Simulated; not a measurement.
Run report: MgSc$_{2}$C$_{2}$, single-point calculation

System: MgSc$_{2}$C$_{2}$ (5 atoms in the cell).
Method: DFT PBE, scalar-relativistic, plane waves, PAW, spin-polarised.

The structure was made by a generator, so it may or may not be a known phase. Figures and captions count atoms from 1; the log counts them from 0 in places.

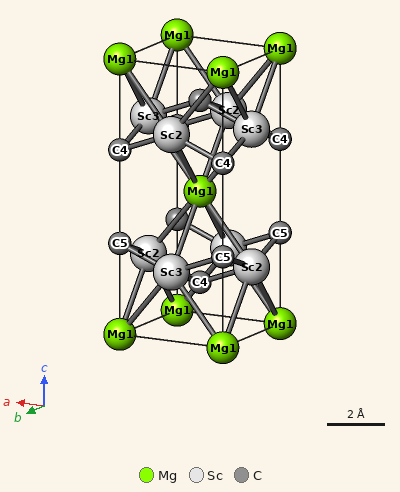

The input geometry (ball-and-stick view of the cell 2 times as large as that of the calculation, set on its symmetry axes, seen at an oblique angle; atoms are numbered from 1 in the order of the input). An atom can appear more than once, as a periodic image.

The input:
```yaml
crystal:
  lattice:
    - [-2.101479624, 2.101479624, 5.0460242883]
    - [2.101479624, -2.101479624, 5.0460242883]
    - [2.101479624, 2.101479624, -5.0460242883]
  atoms:
    - { symbol: Mg, position: [0.0, 0.0, 0.0] }
    - { symbol: Sc, position: [0.75, 0.25, 0.5] }
    - { symbol: Sc, position: [0.25, 0.75, 0.5] }
    - { symbol: C, position: [0.6698919083, 0.6698919083, 0.0], spin: 1.0 }
    - { symbol: C, position: [0.3301080917, 0.3301080917, 0.0], spin: 1.0 }
basis:
  ecutwfc: 420
kpoints:
  mp_grid: { grid: [6, 6, 6] }
hamiltonian:
  xc: pbe
scf:
  occupations: { method: gaussian, width: 0.1 }
  lower_state_search: "off"
output:
  forces: true
  stress: true
  eigenvalues: true
  populations: true
magnetization:
  spin_polarized: true
```

Run on 1 thread of Arm Neoverse N1, 16 GiB of memory available, shared host.

Launch command:
```bash
dft run input.yaml --threads 1 --pin off --max-ram 2560MiB --backend cpu --events-out ev --progress --plain --runs-dir out
```

Output:
```
Engine: dft, aarch64-unknown-linux-gnu
Pseudopotentials: kind: paw
Pseudopotential: Mg, paw, valence charge 10, recommended cutoff 420 eV (normal), Mg.paw
Pseudopotential: Sc, paw, valence charge 11, recommended cutoff 420 eV (normal), Sc.paw
Pseudopotential: C, paw, valence charge 4, recommended cutoff 420 eV (normal), C.paw
Functional definition: PBE
  parameter kappa = 0.804
  parameter beta = 0.06672455060314922
  exchange = pbe_x(kappa = kappa, mu = beta*pi^2/3)
  correlation = pbe_c(beta = beta)
Crystal: 5 atoms, lattice volume = 89.137 Å³
Basis set: ecut = 420 eV, 1685 PW (Γ), exchange–correlation on 80×80×80 points (8 copies of the dense FFT grid, shifted against one another)
Bands: 26, of which v1, the nominal top of the filled ones, is band 20 counted from 1 (19 counted from 0)
Symmetry: 16 space group operations
Space group: I4/mmm (ITA 139), of the structure as read, at distance tolerance 4.5e-5 Å
Magnetic group: BNS 139.531 (UNI 1191), of the structure as read, at distance tolerance 4.5e-5 Å
k-points: 30 of 216
Non-local potential: Mg, projectors of the file, l = 0: 3, l = 1: 2, l = 2: 1
Non-local potential: Sc, projectors of the file, l = 0: 3, l = 1: 2, l = 2: 3, l = 3: 1
Non-local potential: C, projectors of the file, l = 0: 2, l = 1: 2, l = 2: 1
PAW form: soft (Blöchl's): semilocal exchange-correlation on the pseudo side does not see the compensation charge
PAW one-centre angular grid: Mg, 110 points (default); XC on 64 Gauss nodes
PAW one-centre angular grid: Sc, 590 points (default); XC on 64 Gauss nodes
PAW one-centre angular grid: C, 110 points (default); XC on 64 Gauss nodes
Initial density: superposition of atomic densities (chi_scale 0.1, normalization cell, long waves kept (reshape's long-wave potential 0.01 eV rms))
Starting moments: Σ|m| = 2 μB on 2 of 5 sites
Initial wavefunctions: pseudopotential atomic-orbital guess
Functional: x = pbe(κ = 0.804, μ = 0.2195149727645171), c = pbe(β = 0.06672455060314922)
SCF iter   1: F=—  HF=-6698.260076 eV  |F-HF|=—  |Δ(HF+E_count)|=         —  Δρ=5.47e-2 (↑2.67e-2 ↓5.47e-2)  dr2=1.32e1  dr2_m=3.57e-1  M=0.022 μB ∫|m|=0.884 μB  β_m=0.30  ethr=3.10e-3  ⟨swp⟩=4.4  Hψ=5873  notcnv=0
preconditioner: auto → Kerker (q_TF=auto, 2.387 Å⁻¹)  [metal: Δε(μ)=0.043 eV  Ē_g=6.477 eV  σ=0.100 eV  W_gap=0.24  n_scr=14 (ndim 8)  ℏωp=15.7 eV  f_vac=0.000  D(μ)=0.44/eV (n_scr^D=0)]
spin=Collinear: Kerker preconditioning applied to the charge; magnetization (m = ρ↑ − ρ↓) channel mixes plain (no charge-response kernel on spin).
SCF iter   2: F=—  HF=-6696.888069 eV  |F-HF|=—  |Δ(HF+E_count)|=    1.37e0  Δρ=3.51e-2 (↑2.03e-2 ↓3.51e-2)  dr2=6.66e0  dr2_m=1.86e-1  M=0.057 μB ∫|m|=0.729 μB  β_m=0.30  ethr=3.10e-3  ⟨swp⟩=2.0  Hψ=2706  notcnv=0  defer=73
SCF iter   3: F=—  HF=-6695.627255 eV  |F-HF|=—  |Δ(HF+E_count)|=    1.26e0  Δρ=1.82e-2 (↑1.82e-2 ↓1.51e-2)  dr2=1.64e0  dr2_m=1.03e-1  M=0.137 μB ∫|m|=0.574 μB  β_m=0.30  ethr=3.10e-3  ⟨swp⟩=2.8  Hψ=2324  notcnv=0  defer=72
SCF iter   4: F=—  HF=-6695.281766 eV  |F-HF|=—  |Δ(HF+E_count)|=   3.45e-1  Δρ=1.17e-2 (↑1.17e-2 ↓8.71e-3)  dr2=1.44e-1  dr2_m=6.03e-2  M=0.130 μB ∫|m|=0.484 μB  β_m=0.30  ethr=3.10e-3  ⟨swp⟩=2.5  Hψ=2668  notcnv=0  defer=71
SCF iter   5: F=—  HF=-6695.280614 eV  |F-HF|=—  |Δ(HF+E_count)|=   1.15e-3  Δρ=8.09e-3 (↑8.09e-3 ↓7.78e-3)  dr2=6.35e-2  dr2_m=3.83e-2  M=0.102 μB ∫|m|=0.417 μB  β_m=0.30  ethr=3.59e-4  ⟨swp⟩=2.0  Hψ=1964  notcnv=0  defer=72
SCF iter   6: F=—  HF=-6695.280631 eV  |F-HF|=—  |Δ(HF+E_count)|=   1.77e-5  Δρ=5.75e-3 (↑5.52e-3 ↓5.75e-3)  dr2=6.41e-3  dr2_m=2.39e-2  M=0.092 μB ∫|m|=0.357 μB  β_m=0.30  ethr=1.59e-4  ⟨swp⟩=2.0  Hψ=2625  notcnv=0  defer=72
SCF iter   7: F=—  HF=-6695.291010 eV  |F-HF|=—  |Δ(HF+E_count)|=   1.04e-2  Δρ=4.68e-3 (↑4.28e-3 ↓4.68e-3)  dr2=3.10e-3  dr2_m=1.59e-2  M=0.076 μB ∫|m|=0.307 μB  β_m=0.30  ethr=1.60e-5  ⟨swp⟩=2.0  Hψ=1959  notcnv=0  defer=72
SCF iter   8: F=—  HF=-6695.298019 eV  |F-HF|=—  |Δ(HF+E_count)|=   7.01e-3  Δρ=3.69e-3 (↑3.69e-3 ↓3.52e-3)  dr2=4.32e-4  dr2_m=1.05e-2  M=0.067 μB ∫|m|=0.263 μB  β_m=0.30  ethr=7.76e-6  ⟨swp⟩=2.1  Hψ=2020  notcnv=0  defer=72
SCF iter   9: F=—  HF=-6695.302612 eV  |F-HF|=—  |Δ(HF+E_count)|=   4.59e-3  Δρ=3.10e-3 (↑2.82e-3 ↓3.10e-3)  dr2=4.21e-4  dr2_m=7.14e-3  M=0.057 μB ∫|m|=0.227 μB  β_m=0.30  ethr=1.08e-6  ⟨swp⟩=2.0  Hψ=2056  notcnv=0  defer=72
Mixer restart at iter 9: flushing history
spin-set hold released at iteration 9 (site moments contracting): the magnetisation degrees of freedom join the quasi-Newton model from the next iteration; the mixer history was flushed
SCF iter  10: F=—  HF=-6695.305673 eV  |F-HF|=—  |Δ(HF+E_count)|=   3.06e-3  Δρ=2.51e-3 (↑2.39e-3 ↓2.51e-3)  dr2=2.34e-4  dr2_m=4.88e-3  M=0.050 μB ∫|m|=0.196 μB  β_m=0.47  ethr=1.05e-6  ⟨swp⟩=2.0  Hψ=1974  notcnv=0  defer=72
SCF iter  11: F=—  HF=-6695.312129 eV  |F-HF|=—  |Δ(HF+E_count)|=   6.46e-3  Δρ=9.24e-4 (↑7.85e-4 ↓9.24e-4)  dr2=5.64e-5  dr2_m=5.94e-4  M=0.022 μB ∫|m|=0.083 μB  β_m=0.68  ethr=5.84e-7  ⟨swp⟩=3.7  Hψ=2754  notcnv=0  defer=72
SCF iter  12: F=—  HF=-6695.313290 eV  |F-HF|=—  |Δ(HF+E_count)|=   1.16e-3  Δρ=1.90e-4 (↑1.90e-4 ↓1.87e-4)  dr2=4.11e-6  dr2_m=2.84e-5  M=0.005 μB ∫|m|=0.020 μB  β_m=0.84  ethr=1.41e-7  ⟨swp⟩=3.1  Hψ=2740  notcnv=0  defer=72
SCF iter  13: F=—  HF=-6695.313418 eV  |F-HF|=—  |Δ(HF+E_count)|=   1.28e-4  Δρ=4.48e-5 (↑4.48e-5 ↓4.29e-5)  dr2=1.45e-6  dr2_m=1.33e-6  M=0.001 μB ∫|m|=0.003 μB  β_m=0.92  ethr=1.03e-8  ⟨swp⟩=3.3  Hψ=3080  notcnv=0  defer=72
iter 14 did not close the SCF: its close was put off for a magnetic moment that had not settled (scf_convergence_deferred on its scf_iter line)
SCF iter  14: F=-6695.313422 eV  HF=-6695.313422 eV  |F-HF|=1.48e-8  |Δ(HF+E_count)|=   4.03e-6  Δρ=8.86e-6 (↑6.59e-6 ↓8.86e-6)  dr2=6.88e-8  dr2_m=3.95e-8  M=0.000 μB ∫|m|=0.000 μB  β_m=0.96  ethr=2.50e-10  ⟨swp⟩=9.3  Hψ=8226  notcnv=0
iter 15 did not close the SCF: its close was put off for a magnetic moment that had not settled (scf_convergence_deferred on its scf_iter line)
SCF iter  15: F=-6695.313423 eV  HF=-6695.313423 eV  |F-HF|=3.13e-9  |Δ(HF+E_count)|=   8.99e-8  Δρ=1.53e-6 (↑1.53e-6 ↓1.48e-6)  dr2=8.44e-10  dr2_m=1.68e-9  M=0.000 μB ∫|m|=0.000 μB  β_m=0.98  ethr=1.72e-10  ⟨swp⟩=2.0  Hψ=4834  notcnv=0
SCF iter  16: F=-6695.313423 eV  HF=-6695.313423 eV  |F-HF|=6.00e-11  |Δ(HF+E_count)|=   5.26e-9  Δρ=2.51e-7 (↑2.51e-7 ↓2.45e-7)  dr2=2.29e-10  dr2_m=2.35e-11  M=0.000 μB ∫|m|=0.000 μB  ethr=2.11e-12  ⟨swp⟩=1.0  Hψ=4500  notcnv=0
WARN: the starting moments were not kept: the SCF closed with an absolute magnetisation of 1.4e-5 μB, where they sum to 2 μB in size (2 sites). That is at most 0.1 of that sum. Measured as dr2_m measures the in/out step, that magnetisation stands 1.2e-11 eV from none, at or under the dr2_threshold of 1.0e-7 eV: it is no larger than a step whose dr2_m would equal this threshold. The system may hold no moment; this SCF shows only that its start led to no more than that. To try another start: raise the starting moments (crystal.atoms[].spin, magnetization.per_species, magnetization.initial_magnetization, or on a non-collinear deck that types none of these the spinor_matrix: blocks that start its atoms; where the total moment is fixed, keep their sum and leave initial_magnetization as it is; typed ones take the place of any that the run laid by itself, positive ones on a crystal's lanthanoids without a Hubbard term where scf.initial_density.shell_occupations: [] is typed) or, if the notice of its spin-set hold's release reads "site moments contracting" or "site moments show no strong build", lengthen the hold (scf.mixing.spin_hold: { on: { confirm: 4 } }). Each may lead to a state that holds a moment. A second SCF, from the converged charge density, with the starting moments and any scf.initial_density.shell_occupations laid on it anew, would have followed, and was not run: the deck does not ask for one (magnetization.retry_lost_moments is false, the default). To let it run, set magnetization.retry_lost_moments: true and run the deck again, where that key's refused combinations let it; where memory then withholds it, that run's warning says so.
SCF 1 converged in 16 iterations: F = -6695.313423 eV  dr2 = 2.29e-10
  greatest PAW one-centre occupation: 1.000 electrons in one spin orbital (limit 2), on the Mg atom at site 0 (counted from 0), in its partial waves of l = 0
```

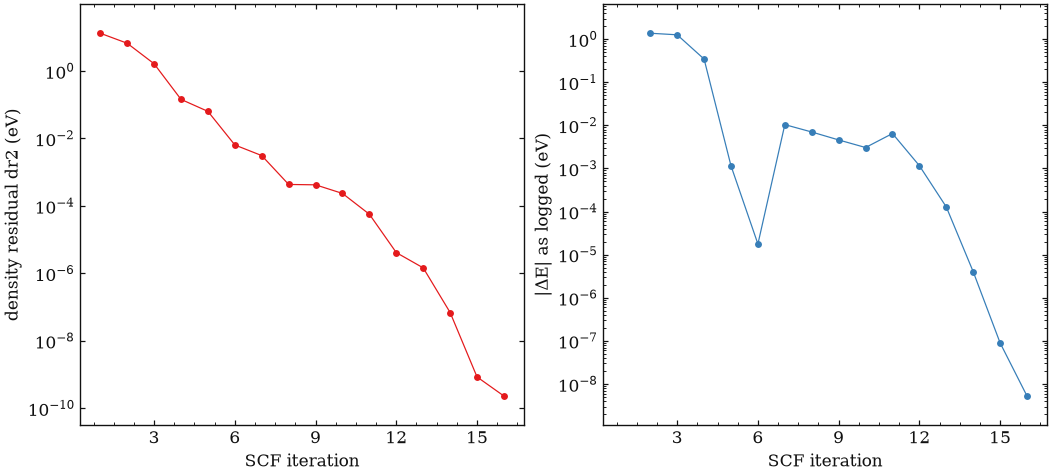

Convergence of the self-consistent field: density residual dr2 and size of the energy change against the SCF iteration. The residual falls at every step.

```
SCF converged after 16 iterations
Magnetization: 0.0000 μB (20.0000 up, 20.0000 down)
Absolute magnetization: 0.0000 μB (∫|ρ↑−ρ↓|, with the PAW one-centre terms)
Spin contamination: 0.0000 ħ² per cell (⟨S²⟩ above its minimum at these occupations)
Per-site moments (μB) at R_I (Å): [(2.381981061634709e-6, 1.3544710512082374), (1.2668580118714732e-7, 0.9287953635042209), (1.2668580118021798e-7, 0.9287953635042209), (-2.2204489369699607e-6, 0.9287953635042209), (-2.2204489369700497e-6, 0.9287953635042209)]
Free energy (F): -6695.313423 eV
Harris-Foulkes:  -6695.313423 eV  (|F-HF|=6.00e-11)
Internal energy: -6695.307580 eV  (E = F + TS)
E sigma→0 (E₀):  -6695.310501 eV
Entropy (-TS):   -0.005842 eV (-1.168 meV/atom)
Fermi energy:    7.125214 eV
--- Per-component energies (eV) ---
  E_band       = -696.306363
  E_kinetic    = 769.218904
  E_local      = -3796.124035  (includes V_loc(G=0)·N_el)
  E_nonlocal   = 313.593857
  E_hartree    = 1351.451820
  E_xc         = -332.525285
  E_vxc        = -413.162834  (∫ρ·V_xc dr)
  E_paw        = -2400.789495  (= ΣΔE_a)
  E_vpaw       = -272.735786  (= ΣTr[D̂ρ^β])
  E_aug_tail   = 0.000035  (compensation charges beyond the density's cutoff)
  E_ewald      = -2600.133380
  E_smearing   = -0.005842  (= −TS)
  E_closure    = -0.000000  (closes the sum)
  Σ components = -6695.313423   (vs F -6695.313423, Δ=0.00e0)
--- Forces (eV/Å), atoms counted from 1 ---
  atom   1  Mg     0.00000000     0.00000000     0.00000000
  atom   2  Sc     0.00000000    -0.00000000     0.00000000
  atom   3  Sc     0.00000000     0.00000000     0.00000000
  atom   4  C      0.00000000    -0.00000000    -0.00076052
  atom   5  C      0.00000000     0.00000000     0.00076052
  max |Σ_I F_I| component: 1.30e-17 eV/Å
--- Stress (GPa, compression-positive) ---
        0.012461       0.000000       0.000000
        0.000000       0.012461       0.000000
        0.000000       0.000000      -0.084765
  P = ⅓ Tr σ = -0.0199 GPa (-0.199 kbar)
--- Band table (eV; the first three rows and the last of 60) ---
  k-point 0 ↑: bands = ["-69.6126", "-41.0379", "-40.9072", "-36.3767", "-36.3767", "-36.3498", "-19.8844", "-19.8844", "-19.8162", "-19.6761", "-19.4115", "-19.4115", "-2.5029", "-1.2416", "4.3708", "5.2942", "5.8510", "5.8510", "6.7290", "6.7290", "6.9490", "7.9600", "10.8636", "11.3974", "11.3974", "12.0226"]
  k-point 1 ↑: bands = ["-69.6126", "-41.0213", "-40.9232", "-36.3768", "-36.3768", "-36.3498", "-19.9158", "-19.7973", "-19.7535", "-19.6932", "-19.5655", "-19.3950", "-2.1438", "-1.0961", "4.5923", "4.9234", "5.4809", "5.9151", "6.1423", "6.6313", "7.5447", "8.7880", "10.3887", "10.6164", "10.6602", "11.1683"]
  k-point 2 ↑: bands = ["-69.6125", "-40.9878", "-40.9551", "-36.3770", "-36.3769", "-36.3497", "-19.9763", "-19.8628", "-19.7607", "-19.7270", "-19.4841", "-19.3620", "-1.3579", "-0.8133", "3.9223", "4.9921", "5.8280", "5.9060", "5.9318", "6.4892", "6.5696", "9.2043", "9.9838", "10.0620", "10.1030", "11.0697"]
  k-point 29 ↓: bands = ["-69.6126", "-41.0380", "-40.9072", "-36.3767", "-36.3767", "-36.3497", "-19.8846", "-19.8846", "-19.8190", "-19.6749", "-19.4115", "-19.4115", "-2.2225", "-1.4678", "3.1399", "6.1755", "6.1755", "6.4354", "6.4354", "6.5677", "7.9860", "9.0731", "9.2810", "9.7670", "10.9277", "10.9277"]
--- Löwdin populations: 5 sites ---
  site symbol       q [e]    m [muB]
     0     Mg      8.8578     0.0000
     1     Sc     10.4287     0.0000
     2     Sc     10.4287     0.0000
     3      C      4.9881    -0.0000
     4      C      4.9881    -0.0000
  spilling = 0.007711 (of n_electrons = 40.000000)
```

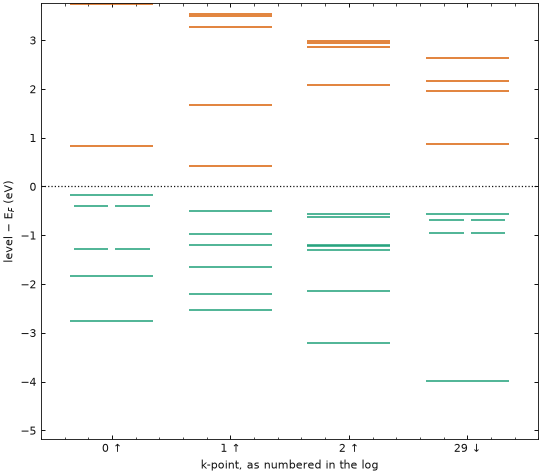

Kohn–Sham levels near the Fermi level (dotted) at the few k-points that the log prints; levels within 0.02 eV of each other stand side by side. The system is metallic on the full mesh.

Summary:

| quantity | value |
| --- | --- |
| outcome | converged |
| space group (tolerance 0.01 Å) | I4/mmm (139) |
| electrons treated | 40 |
| free energy | −6695.3134 eV |
| Fermi energy | 7.125 eV |
| gap on the k-point mesh | none (metallic) |
| net moment of the cell | 0.00 μB |
| integrated absolute moment | 0.00 μB |
| pressure | −0.02 GPa |
| largest force (length of the vector) | 0.001 eV/Å |
| wall time | 31 s |
| peak memory | 0.43 GiB |

Remarks:

The program warns: some starting moments were not kept.
